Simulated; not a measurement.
## one free-standing NbSeS layer cut from the bulk crystal (space group of the slab cell P3m1): the states at the Fermi level

Input file:

```yaml
crystal:
  lattice:
    - [3.43615701, 0.0, 0.0]
    - [-1.71807851, 2.97579926, 0.0]
    - [0.0, 0.0, 16.22878453]
  atoms:
    - { symbol: Nb, position: [0.0, 0.0, 0.50650486] }
    - { symbol: Se, position: [0.66666667, 0.33333333, 0.40052291] }
    - { symbol: S, position: [0.66666667, 0.33333333, 0.59947709] }
basis:
  ecutwfc: 420
kpoints:
  mp_grid: { grid: [24, 24, 1] }
hamiltonian:
  xc: pbe
scf:
  occupations: { method: gaussian, width: 0.05 }
output:
  forces: true
  eigenvalues: true
  eigenstates:
    nscf_kmesh: { grid: [54, 54, 1] }
    top_band: c6
    de_dk: true
    localisation: true
checkpoint:
  write: ck
  compress: false
  write_wavefunctions: false
  write_every: 100000
```

Launched as:

```sh
dft run input.yaml --threads 1 --pin off --max-ram 3072MiB --backend cpu --events-out ev --progress --plain --runs-dir out
```

Computed with DFT PBE, scalar-relativistic, plane waves, PAW; levels and slopes on a dense k mesh at the converged density. No spin polarisation. Mesh 54×54×1, interpolated with the band slopes. Unrelaxed database geometry. The cell comes from a database of computed structures, not from a measurement.

## 1. The sheets

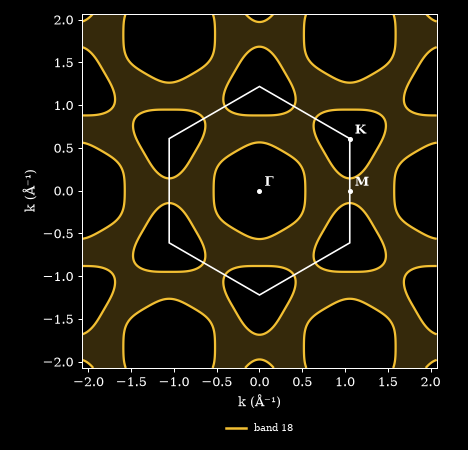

The figure shows the computed Fermi surface of this layer. Contours mark where each band crosses the level; filled states are shaded.

> Summarise the topology of this Fermi surface.

One band crosses the Fermi level.

Band 18: one hole pocket centred at Γ (25 % of the zone) and two hole pockets centred at K (each 13 % of the zone).

> How large is the density of states at the Fermi level?

The density of states at the Fermi level is 2.9 states/eV per primitive cell.

## 2. Shifting the Fermi level

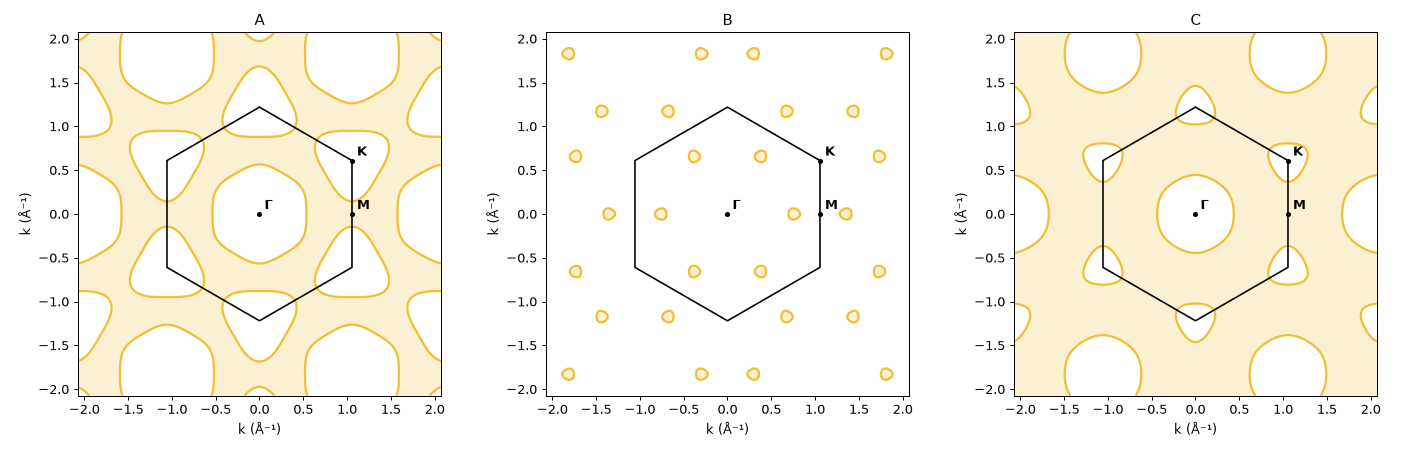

Constant-energy contours of this layer at the Fermi level, 0.25 eV below it and 0.25 eV above it, in shuffled order (rigid bands, one colour a band; states under the level are shaded).

> Order the panels by energy.

B lies 0.25 eV below, A is the Fermi surface and C lies 0.25 eV above: electron regions grow and hole regions shrink with energy.

> What does the calculation give for the electrons per cell that each shift takes, and for the density of states?

Lowering the level removes 0.96 electrons per primitive cell and raising it adds 0.53. The density of states goes from 2.0 through 2.9 to 1.5 states/eV. Between the Fermi level and the lower panel lies a peak (mean 3.8 states/eV).

## 3. Nesting

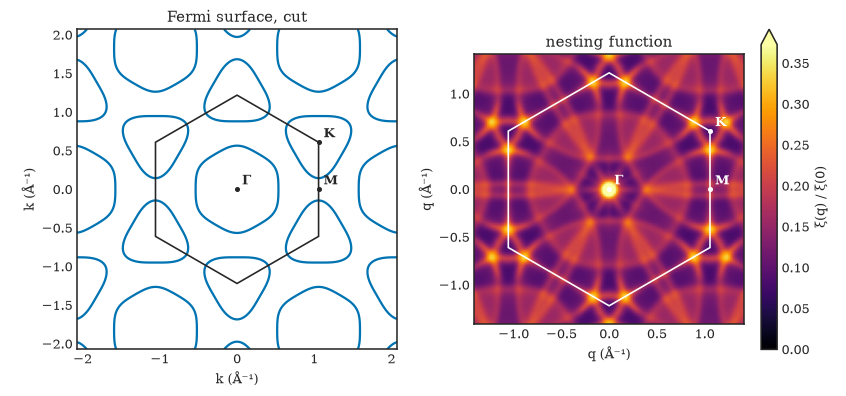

This layer: a cut of the Fermi surface and the nesting function ξ(q) = Σ δ(ε_k) δ(ε_k+q) over all sheets (each δ a Gaussian as wide as the level changes between mesh points, at least 0.03 eV; heights depend on it), both in the plane of the sheet.

> Where is the strongest nesting away from q = 0?

The highest maximum lies near K, at q = (0.22, −0.61, 0.00) in units of the primitive reciprocal vectors. It reaches 0.34 of the value at q = 0, against a mean of 0.16. A peak of ξ alone doesn't prove an instability there.

## 4. Cuts and bands

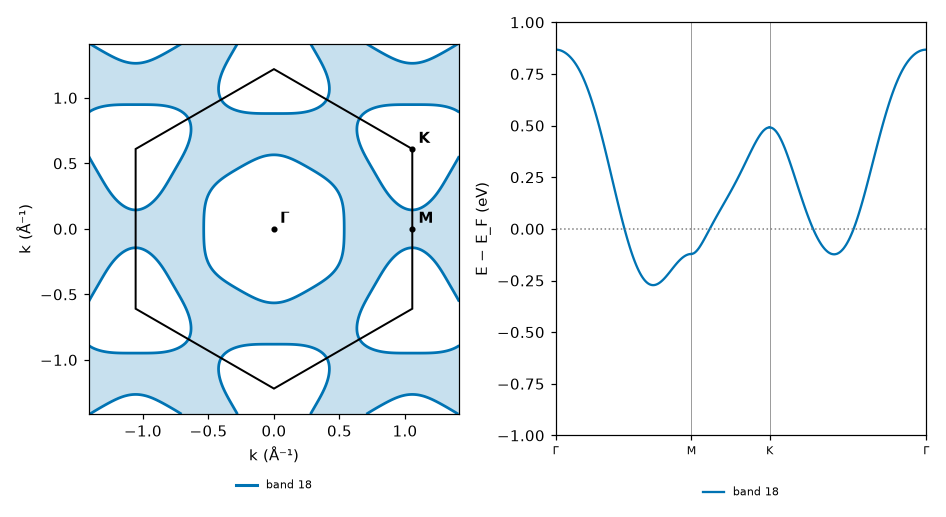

This layer: cut through the Fermi surface in the plane of the sheet, filled states shaded, and the bands that cross the Fermi level.

> For each band, read its level at the labelled points (eV from the Fermi level).

```
   band      Γ      K      M
band 18  +0.87  +0.49  −0.12
```

Negative values are filled states.

Spin-orbit coupling is left out; with Nb and Se it can split, shift or remove sheets. Necks and pockets thinner than about two mesh steps aren't resolved, so separate pockets may in truth be joined.

Time for the whole run: 79 s on 1 thread of Intel(R) Xeon(R) Platinum 8488C (Sapphire Rapids), with other jobs on the host, peak memory 0.91 GiB.
